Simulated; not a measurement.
# Magnons of Fe₃P

Fe₃P, tetragonal, space group I4̄ (No. 82); a = 9.099 Å and c = 4.389 Å. Magnons computed with PBEsol, from exchange couplings between the atomic moments.

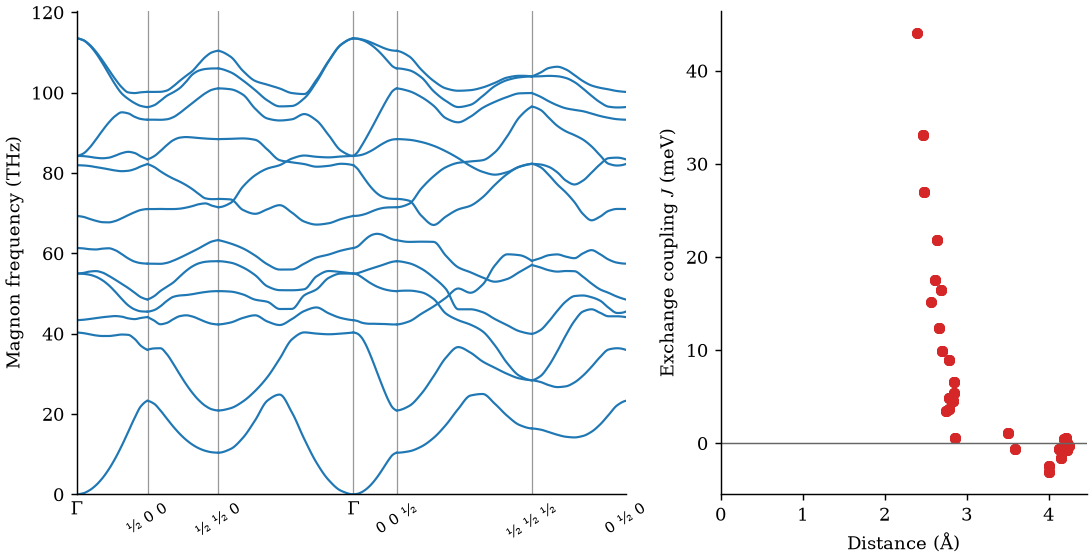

The order computed is ferromagnetic. Of the magnetic orders that were compared for this material it has the lowest energy; the real crystal may still order differently. 12 branches, one for each magnetic atom of the cell, reach up to 113.50 THz, at Γ. From Γ towards (½, 0, 0) the lowest branch starts as the square of the wavevector, as it should in a ferromagnet; the stiffness in that direction is about 200 meV Å². The right-hand panel shows the strongest couplings. The largest, 44.0 meV between Fe atoms 2.40 Å apart, favours parallel moments. Energies are minus the sum of J e·e′ over all pairs, each counted twice, with unit vectors e. Points other than Γ are given in units of the reciprocal lattice vectors of the primitive cell, not of the conventional one whose lattice constants stand above. The calculation is adiabatic: no gap from magnetic anisotropy, and no damping, which in a metal can wash out the upper branches.

Run time: 25 min on 1 × NVIDIA GB200 (shared by up to 2 runs) with 32 threads of Arm Neoverse V2, shared host (SCF, exchange couplings and bands, from a saved state, PBEsol, spin-polarised, Fe3P, 16 atoms, k-mesh 10×10×10, cutoff 420 eV). The earlier runs whose files it reads are not counted.
